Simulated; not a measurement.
# Single-point calculation of BAsH₄

- system: BAsH₄
- method: RKS PBE-QIDH (frozen core)/def2-TZVPP

The geometry comes from this level: PBE0-D4/def2-TZVP.

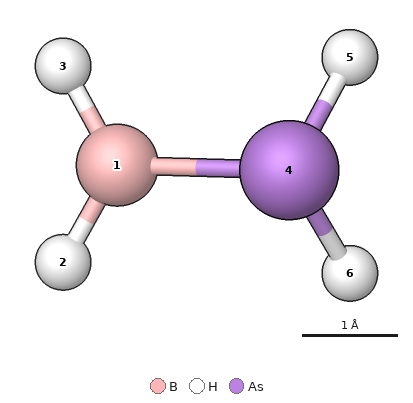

*The input geometry (ball-and-stick view, seen at a tilt; atoms are numbered from 1 in the order of the input).*

Bond lengths as drawn: As–B 1.98 Å, As–H 1.51 Å and B–H 1.19 Å.

Input file
```yaml
crystal:
  periodic: [false, false, false]
  atoms:
    - {symbol: B, position_ang: [-0.665857, 1.843529, -0.462464]}
    - {symbol: H, position_ang: [-0.018831, 2.667863, 0.107671]}
    - {symbol: H, position_ang: [-1.643950, 1.385495, 0.044239]}
    - {symbol: As, position_ang: [-0.270428, 1.435441, -2.358193]}
    - {symbol: H, position_ang: [-0.548283, -0.050348, -2.384767]}
    - {symbol: H, position_ang: [1.238943, 1.361191, -2.315933]}
basis:
  gaussian: {orbitals: def2-TZVPP}
hamiltonian: {xc: {name: PBE-QIDH}}
```

Run on 8 threads of Intel Xeon, 31 GiB of memory available, shared host.

Launch command:
```bash
dft run in.yaml --threads 8 --pin off --events-out ev --progress --plain --max-ram 19148MiB
```

Log
```
Functional definition: PBE-QIDH
  name "PBE-QIDH"
  cite "Brémond, Sancho-García, Pérez-Jiménez & Adamo, J. Chem. Phys. 141, 031101 (2014) doi:10.1063/1.4890314"
  cite "Perdew, Burke & Ernzerhof, Phys. Rev. Lett. 77, 3865 (1996) doi:10.1103/PhysRevLett.77.3865"
  parameter a = 3^(-1/3)
  parameter c = 1/3
  exchange = (1 - a)*pbe_x + a*exact_x
  correlation = (1 - c)*pbe_c + c*(mp2_os + mp2_ss)
808 factors; integrals over basis functions are off by at most 9.5e-4 eV
mean field evaluation 1: about -61559.9978 eV, gradient 1.3e1 eV
mean field evaluation 2: about -61560.0631 eV, gradient 1.3e1 eV
mean field evaluation 4: about -61560.7794 eV, gradient 1.7e0 eV
mean field evaluation 8: about -61560.7928 eV, gradient 1.6e-1 eV
mean field evaluation 16: about -61560.7931 eV, gradient 5.5e-5 eV
mean field -61560.79308773 eV, -2262.3174185698 hartree, gradient 2.7e-6 eV, S^2 0.000000; 0 other end points of the search recorded, 0 dependent functions left out
10 core orbitals not correlated: weight in the atoms' cores, before any rotation towards them, 1.000 or more for the frozen orbitals, at most 0.000 for the correlated occupied ones
reference -61560.79309931 eV, -2262.3174189952 hartree; 11, 11 occupied and 114, 114 virtual orbitals, 808 factors
second order -11.73480054 eV of doubles, -0.00000000 eV of singles
Total energy: -61564.70469948 eV, -2262.4611676504 hartree
```

Summary

| quantity | value |
| --- | --- |
| outcome | converged |
| total energy | −61564.7047 eV |
| mean-field energy | −61560.7931 eV |
| SCF solution under orbital rotations | stable |
| wall time | 1.1 s (CPU time 4.7 s) |
| peak memory | 0.6 GiB |
